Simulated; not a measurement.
## Electronic structure of GdB2 in real space

Input file:

```
crystal:
  lattice:
    - [3.3020300589, 0.0, 0.0]
    - [-1.6510150294, 2.859641915, 0.0]
    - [0.0, 0.0, 3.946017]
  atoms:
    - { symbol: Gd, position: [0.0, 0.0, 0.0], spin: 8.5 }
    - { symbol: B, position: [0.3333333333, 0.6666666667, 0.5] }
    - { symbol: B, position: [0.6666666667, 0.3333333333, 0.5] }
hamiltonian:
  xc: pbe
  pseudopotentials: { kind: paw }
magnetization:
  spin_polarized: true
kpoints:
  mp_grid: { grid: [9, 9, 7] }
scf:
  occupations: { method: fermi_dirac, width: 0.05 }
output:
  forces: true
  stress: true
  eigenvalues: true
  write_density: true
  write_potential: true
  elf: true
  volumetric_format: npy
```

Command:

```sh
dft run input.yaml --threads 2 --pin off --max-ram 5120MiB --backend cpu --events-out ev --progress --plain --runs-dir out
```

Below, planes, directions and counts refer to the conventional cell (a = 3.30 Å, b = 3.30 Å, c = 3.95 Å, α = 90.00°, β = 90.00°, γ = 120.00°).

Space group P6/mmm; a structure from a database of computed crystals, not necessarily the ambient phase; spin-polarised.

These are results of Kohn-Sham DFT of a periodic cell, PBE, built-in PAW, not measurements.

The density is the valence pseudo-density of a PAW calculation; it isn't the true density close to the nuclei.

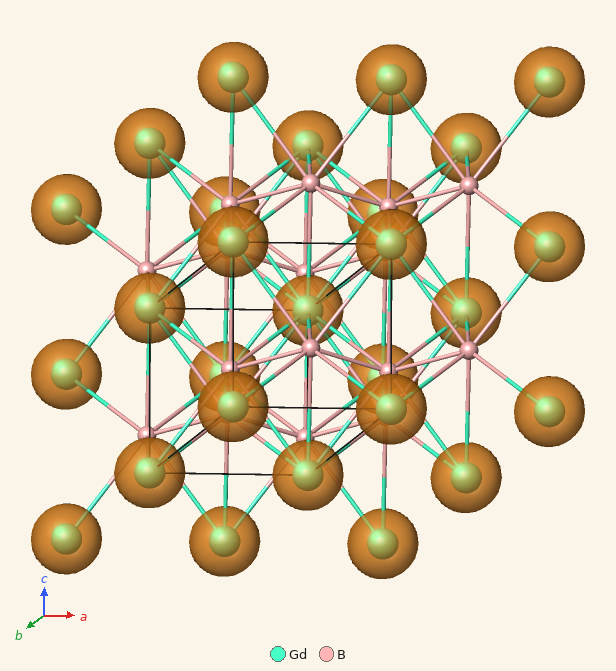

Figure 1. Isosurfaces of the spin density (up minus down) at +0.8 (orange) and −0.8 e/Å³ (purple), seen at an oblique angle. Sticks mark near contacts.

> Where is the spin, and how is it ordered?

The spin density sits on Gd: +7.0 μB in one cell of 3 atoms: parallel moments, as they must be, since the calculation's own cell holds one magnetic site. The cell of the calculation (3 atoms) carries 7.2 μB of net spin moment. Only one sign reaches the isovalue.

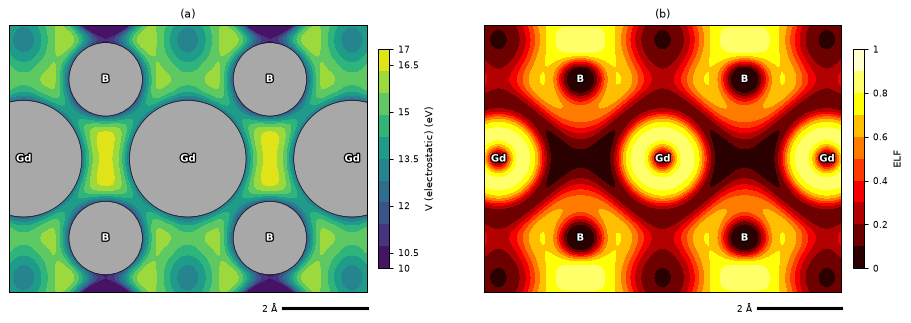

Figure 2. (a) electrostatic potential energy of an electron; (b) electron localisation function on the (110) plane of the conventional cell. Grey discs cover the atomic cores in the potential map.

> Describe what can be read from this map.

The section cuts through Gd and B sites. Gd–B (2.74 Å): the ELF peaks at about 0.60 in the valence shell of B, 0.8 Å from its nucleus, and drops to about 0.15 between the two atoms. The features right at Gd lie inside the PAW spheres, where the map follows smoothed inner orbitals and isn't to be read closely. Outside the cores the potential energy rises away from the atoms and is highest about 1.5 Å from the nearest atoms; its zero is arbitrary.

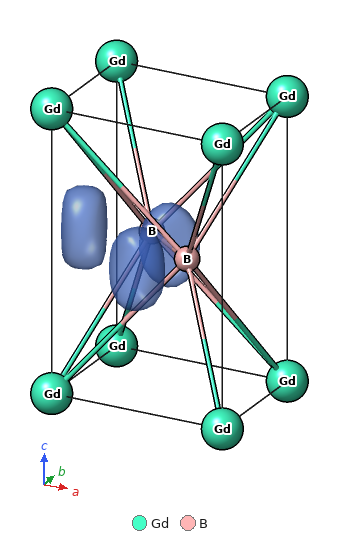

Figure 3. Isosurface of the electron localisation function at 0.8 (blue), seen slightly off an axis. Only the valence region is drawn (cores and ρ < 0.01 e/Å³ removed). Sticks mark near contacts.

> Where are the electrons localised?

The surface consists of three regions between bonded B–B atoms, counted in one cell of 3 atoms. Any copies at cell faces, edges or corners count once.


B–B (1.91 Å): the ELF peaks at about 0.90 between the atoms.

> Does the calculation give a band gap?

It is metallic or semimetallic at this level of theory: no gap opens.

Timing: the PBE single point behind this (3 atoms in its input) took 2.8 s (wall time) on 2 threads of Intel Xeon 6975P-C (Granite Rapids), with a peak memory of 0.46 GiB. The host was shared with other jobs. The program was a development build.
